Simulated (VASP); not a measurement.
# Density of states of Si₃N₄

Si₃N₄, hexagonal, space group P6₃/m (No. 176); a = 7.607 Å and c = 2.906 Å. Computed with r²SCAN in VASP (a plane-wave cutoff of 520 eV and 7 × 7 × 16 k-points). Zero is the top of the valence band.

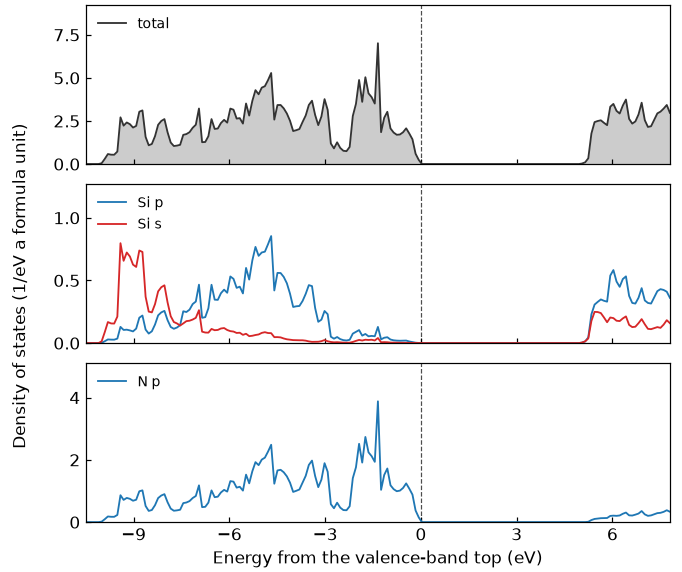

A gap of 4.99 eV parts the filled from the empty states on this mesh. From about −10.0 eV up to zero the filled states follow one another without a break and hold 24 electrons a formula unit; taken together they are mainly N p (about 45 %). The run's other 8 electrons a formula unit lie deeper. r²SCAN as a rule gives too small a gap, so the measured one is probably larger. The curves by orbital and the shares of the total count only what lies inside spheres round the atoms; the rest lies between them. Si₃N₄ is reported in other crystal structures too.

Run time: 21 min on 2 MPI ranks of AMD EPYC 9R14 (Zen 4), shared host (VASP, SCF and DOS, r2SCAN, Si3N4, 14 atoms, k-mesh 7×7×16, cutoff 520 eV).
